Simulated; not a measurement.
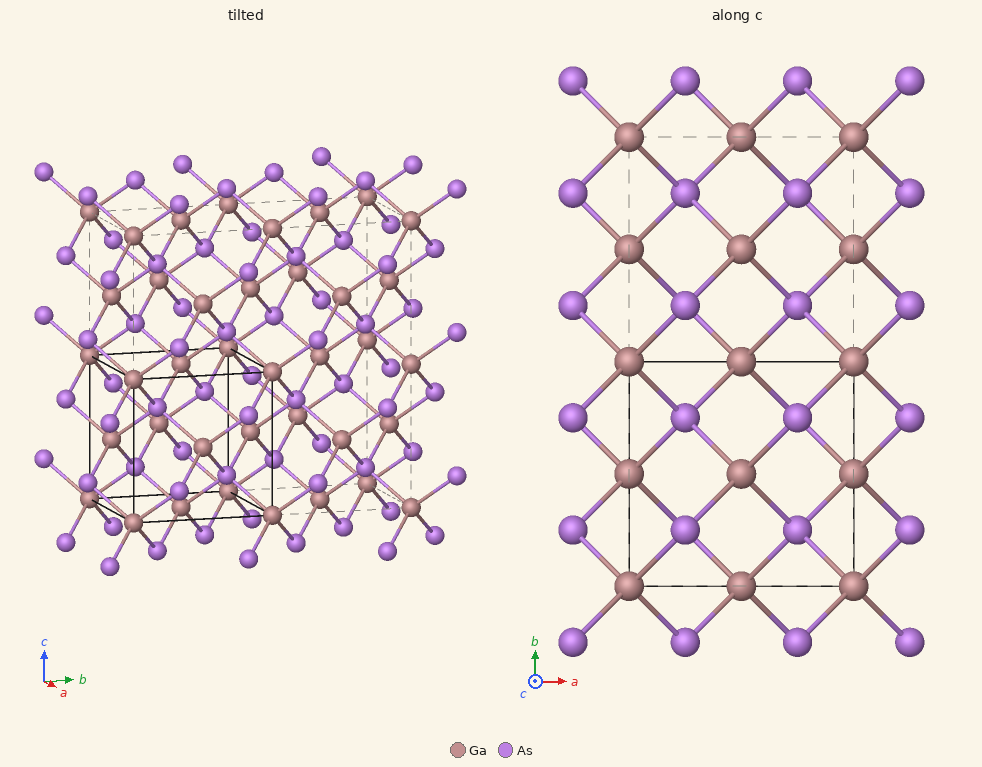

Ball-and-stick drawing of the structure, looking slightly off an axis and along the c axis. Shown are 1×2×2 repeats of the conventional unit cell, one of them outlined in solid lines. A few atoms beyond the faces are included.

GaAs, space group F-43m (No. 216), a = 5.37 Å, b = 5.37 Å, c = 5.37 Å, α = 90.00°, β = 90.00°, γ = 90.00°.

Electronic-structure method: DFT PBE, scalar-relativistic, plane waves, PAW. Parameters: wavefunction cutoff 420 eV, k-points about 0.17 Å⁻¹ apart, no spin polarisation.

> Classify it as metallic or gapped, with the value.

A semiconductor at this level, with a gap of 1.13 eV on the k-mesh (the true edges may lie between mesh points, so the gap can be somewhat smaller).

> What value of the electronic dielectric constant results?

ε∞ averages 11.3.

The structure was taken from a structure as deposited in the Crystallography Open Database. The cell was then strained or its atoms displaced on purpose. It was run through an electronic-structure code as a DFT input.

Cost: the PBE phonon run behind this took 2.5 min (wall time) on one thread of Intel Xeon Platinum 8375C (Ice Lake), with a peak memory of 1.2 GiB. The host was shared with other jobs. The program was a development build.
